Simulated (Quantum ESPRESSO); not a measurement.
# The crystal structure of MnFeAs

MnFeAs (space group P4/nmm, No. 129), with a = 3.568 Å and c = 5.732 Å. This is the relaxed structure, by LDA in Quantum ESPRESSO.

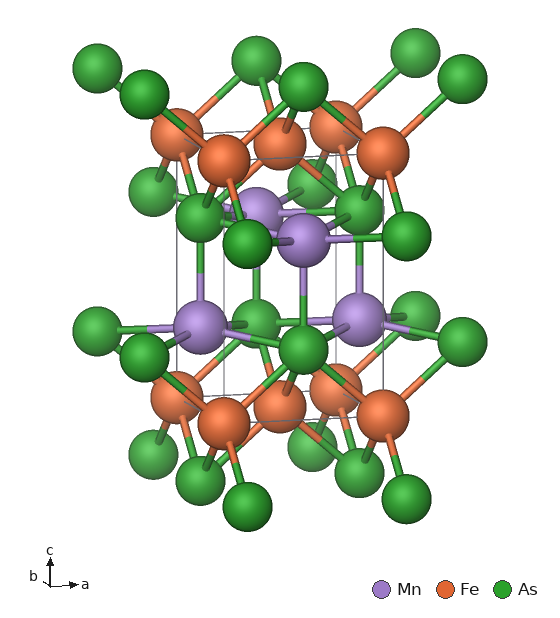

The frame is the conventional cell. Atoms beyond the cell are drawn where they complete the neighbours of those inside.

## Questions

1. By how many As atoms is Mn surrounded, and in which shape?
2. By how many As atoms is Fe surrounded, and in which shape?

## Answers

1. Five As, at the corners of a distorted square pyramid, one at 2.38 Å and four at 2.54 Å.
2. Four As, at the corners of a distorted tetrahedron, 2.35 Å away.

Cost of the run (Quantum ESPRESSO's pw.x, cell relaxation, LDA, spin-polarised, MnFeAs, 6 atoms, k-mesh 6×6×4, cutoff 612.3 eV): 7.2 min of wall time on 8 MPI ranks of Arm Neoverse V1, shared host.

[This study's Quantum ESPRESSO runs used version 7.5.]
